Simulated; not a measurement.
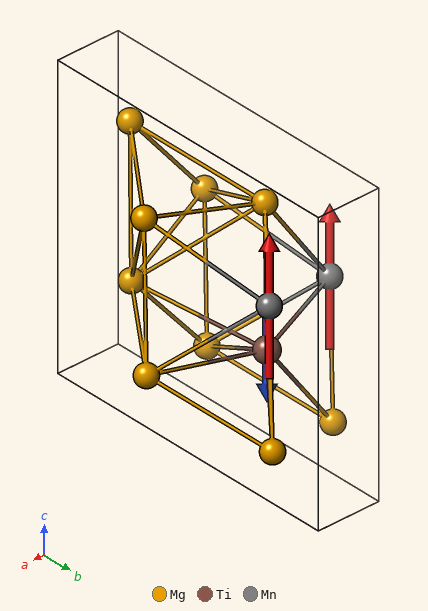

Crystal structure, ball-and-stick style, seen slightly off an axis. The parallelepiped is the cell (the run's own, in a reduced setting). Arrows are the site magnetic moments above 0.25 μB; longer means larger, and red and blue are up and down (without spin-orbit coupling the axis itself is arbitrary).

This is the state reached for Mg₆TiMn. Computational set-up: DFT PBE, scalar-relativistic, plane waves, PAW, E_cut = 420 eV, k-points about 0.16 Å⁻¹ apart, Gaussian smearing of 0.1 eV, collinear spins.

Question: What do the arrows say about the order?

Answer: Ferrimagnetic (within this cell). Site moments: 1 Ti −1.1 μB and 1 Mn +3.5 μB. The net spin moment of the whole cell is 2.0 μB, including what lies between the atoms and on sites without an arrow.

The structure comes from a structure listed in the Materials Project. Earlier steps of the study may have refined or changed the cell and positions. It went into a calculation with the program.

The PBE single point behind this (8 atoms in its input) took 4.8 min (wall time) on one thread of Arm Neoverse V2, with a peak memory of 1.3 GiB. The host was shared with other jobs. The program was a development build.
